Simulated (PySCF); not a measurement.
# BLYP/aug-cc-pVDZ run of CH2F2 (SMILES FCF)

Aim: the energy change on altering one bond length of CH2F2 at BLYP/aug-cc-pVDZ, from 2 runs. 

The results are computed with PySCF 2.14.0.

4 further runs of the same task are left out: 4 set aside as unsound or not needed. Runs told in other sessions of the task aren't counted.

**The experiment to reproduce.**

From NIST CCCBDB, for the gas: dipole moment 1.97 D.

How close the calculation comes is told below.

**1. The system as given**

CH2F2: 5 atoms, total charge 0, spin state singlet. SMILES: `FCF`. The shape is that of a PBE0-D4/def2-TZVP optimisation.

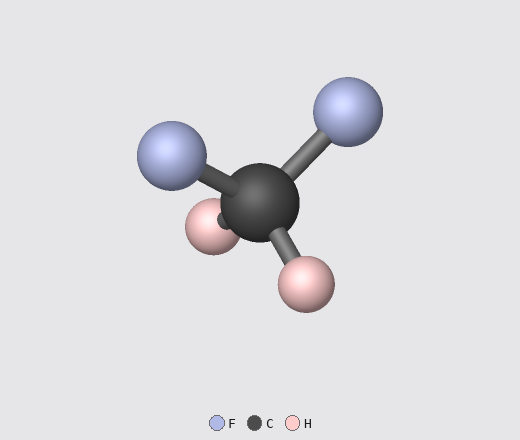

Viewed from a chosen angle; fluorine light blue, carbon dark grey, hydrogen pink.

**2. The energy at BLYP/aug-cc-pVDZ**

Input file run.py:

```python
from pyscf import gto, dft

mol = gto.Mole()
mol.atom = [
    ('F', (-1.073300, 0.191200, 0.698300)),
    ('C', (0.010100, -0.016900, -0.082300)),
    ('F', (1.090500, -0.179200, 0.713200)),
    ('H', (-0.142700, -0.932900, -0.659500)),
    ('H', (0.165300, 0.864200, -0.711100)),
]
mol.spin = 0
mol.verbose = 4
mol.basis = 'aug-cc-pvdz'
mol.max_memory = 1860
mol.build()

mf = dft.RKS(mol, xc='blyp')
mf.conv_tol = 1e-10
mf.grids.level = 5
mf.kernel()
if not mf.converged:
    mf = mf.newton().run(mf.mo_coeff, mf.mo_occ)

e_tot = mf.e_tot
print(f'total energy: {e_tot:.8f} hartree')
```

Launch:

```
$ OMP_NUM_THREADS=1 python run.py
```

What it wrote:

```text
PySCF version 2.14.0

[... 73 lines left out ...]
converged SCF energy = -238.980919870554
total energy: -238.98091987 hartree
```

Run time: 4.2 s. Hardware: 1 thread of AMD EPYC 9R45 (Zen 5), shared host; peak memory 0.42 GiB.

**3. The distorted shape, same level**

Input file run.py:

```python
from pyscf import gto, dft

molecule = gto.M(
    atom='''
F   -1.259544  -0.866143   1.452876
C   -0.176144  -1.074243   0.672276
F    0.904256  -1.236543   1.467776
H   -0.328944  -1.990243   0.095076
H    0.165300   0.864200  -0.711100
''',
    verbose=4,
    basis='aug-cc-pvdz',
    charge=0,
    max_memory=1860,
)

mf = dft.RKS(molecule)
mf.xc = 'blyp'
mf.conv_tol = 1e-10
mf.grids.level = 5
mf.kernel()
if not mf.converged:
    mf = mf.newton().run(mf.mo_coeff, mf.mo_occ)

e_final = mf.e_tot
print('Final energy', e_final)
```

Launch:

```
$ OMP_NUM_THREADS=1 python run.py
```

What it wrote:

```text
PySCF version 2.14.0

[... 81 lines left out ...]
converged SCF energy = -238.831701096361
Final energy -238.8317010963611
```

It took 5.4 s on 1 thread of AMD EPYC 9R45 (Zen 5), shared host; peak memory 0.42 GiB.

**4. Summary of results**

Level: BLYP/aug-cc-pVDZ.

| quantity | value |
| --- | --- |
| first shape: total energy | -238.98092 Eh |
| first shape: dipole moment | 1.81 D |
| first shape: HOMO energy | -8.10 eV |
| first shape: LUMO energy | -0.52 eV |
| first shape: HOMO–LUMO gap | 7.58 eV |
| distorted shape: total energy | -238.83170 Eh |
| distorted shape: dipole moment | 1.55 D |
| distorted shape: HOMO energy | -6.52 eV |
| distorted shape: LUMO energy | -4.41 eV |
| distorted shape: HOMO–LUMO gap | 2.11 eV |
| energy change with the C2–H5 bond stretched from 1.094 to 2.406 Å | 4.060 eV |

One bond (distorted shape) is far stretched, which a spin-restricted single reference describes badly; a broken-symmetry solution may lie lower. With the C2–H5 bond stretched from 1.094 to 2.406 Å the energy rises by 4.06 eV (392 kJ/mol). The first shape isn't relaxed at this level, so the change isn't measured from a minimum. A restricted reference can't describe the breaking bond well at this length. The measured dipole moment is 1.97 D (NIST CCCBDB); the computed value is 0.16 D (8 %) too low.
